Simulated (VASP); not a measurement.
# ZnSe (Stilleite): change of polarisation, branches joined against displacement, fitted and tested on a withheld row

System: ZnSe (Stilleite), 1 Se and 1 Zn in the cell, space group F-43m. Cell as run: a = 4.008, b = 4.008, c = 4.008 Å, angles 60.0, 60.0, 60.0°, 2 atoms. From the study “Born charge of ZnSe (Stilleite) from moved atoms”.

Method: Born charge from Berry-phase polarisation, r2SCAN; plane waves and PAW (VASP 6.6.1).

Results; the value marked ? is withheld:

```csv
displacement (Å),"change of polarisation, branches joined (μC/cm²)"
0,0.00
0.05,3.63
0.1,7.27
0.15,?
0.2,14.59
0.3,22.03
```

**Question.** Choose a law, fit it, and give the withheld change of polarisation, branches joined (displacement = 0.15 Å).

**Law.** For small displacements the polarisation changes in proportion to them, with the effective charge as the constant. In symbols, ΔP = c0 + c1 u, with change of polarisation, branches joined in μC/cm².

**Fit.** Least squares on 5 rows: the means are 0.13 for u and 9.504 for the value; the sums about the means are Sxx = 0.058 and Sxy = 4.2579. So c1 = Sxy/Sxx = 73.4121 and c0 = 9.504 − c1 × 0.13 = -0.039569.

```csv
displacement (Å),computed,fit,computed − fit
0,0.00,-0.040,0.040
0.05,3.63,3.631,-0.001
0.1,7.27,7.302,-0.032
0.2,14.59,14.643,-0.053
0.3,22.03,21.984,0.046
```

The slope is 73.41 μC/cm² per Å; times the cell's volume, 45.51 Å³, over 1602 it is a dipole of 2.09 e Å a cell per Å of this displacement.

**Prediction.** At displacement = 0.15 Å the law predicts 10.972 μC/cm². The computed value is 10.92 μC/cm², 0.052 below the prediction (0.5 % of it). The row lies between fitted rows, so this is an interpolation. The miss is 1.4 times the rms residual of the fit, 0.039.

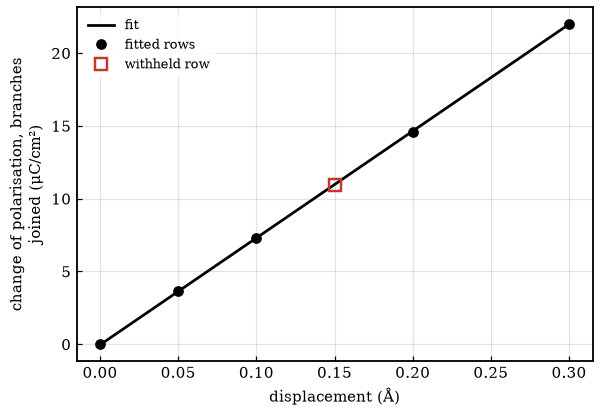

The rows, the fitted law and the withheld row.

Wall times in the study that this comes from, which may hold more runs than are used here (VASP, SCF, r2SCAN, ZnSe, 2 atoms, cutoff 400 eV), all on 2 MPI ranks of Intel Xeon 6975P-C (Granite Rapids), shared host:

| k-mesh | runs | wall time |
| --- | --- | --- |
| 7×7×7 | 1 | 14 s |
| 12×12×12 | 6 | 74 s to 3.3 min each |

[Lines on the potential files, build, host, timing and source positions are cut from VASP's logs without a mark.]

[Logs are printed without paths, hosts, clocks, repeated set-up lines and the standing remarks that a program may print on its own settings, such as how far it seeks lower states.]

[Hosts, paths, dates, database ids (printed as entryN), source tags and the programs' standing remarks are cut or masked in the printed files.]
